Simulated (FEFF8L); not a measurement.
# KNi₂S₂: extended fine structure at the S K edge

KNi₂S₂, tetragonal, space group I4/mmm (No. 139), with a = 3.791 Å and c = 12.829 Å. The EXAFS of the S atoms was computed with FEFF from the structure: scattering paths within 5 Å, amplitude factor 1. Left: the oscillations, weighted by k². Right: the size of their Fourier transform over k from 3 to 11.5 1/Å. Ticks at the foot mark the neighbours' distances.

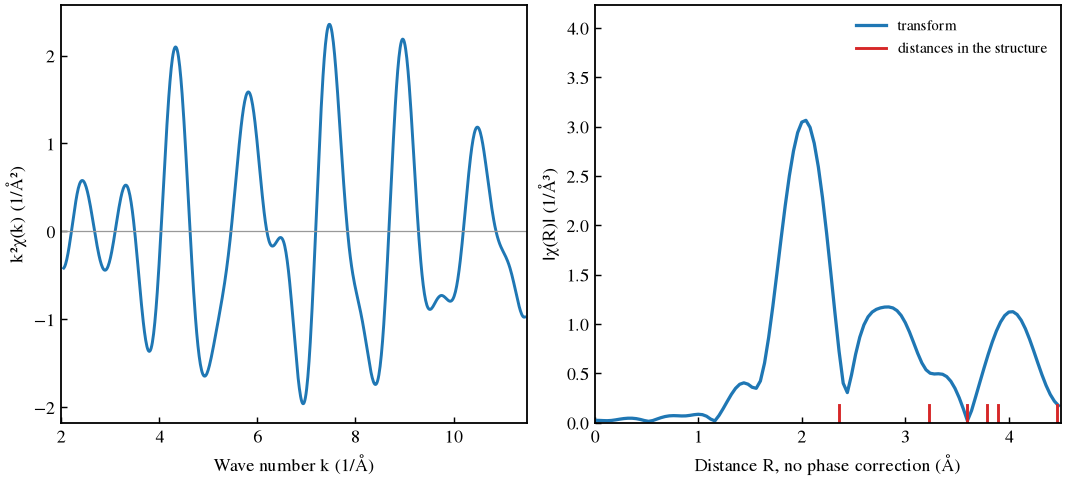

The transform's highest peak stands at 2.03 Å, 0.33 Å short of the nearest shell (four Ni at 2.36 Å): without a phase correction peaks appear at too small a distance. Farther out follow four K at 3.23 Å, one S at 3.59 Å and four S at 3.79 Å. Thermal motion is put in for 77 K by a Debye model, whose Debye temperature of 370 K is assumed. As all pairs share one Debye temperature, stiff bonds come out too soft and soft ones too stiff.

Measured cost: 0.55 s on 1 thread of Arm Neoverse V2, shared host (FEFF8L, EXAFS paths, KNi2S2, core hole full).
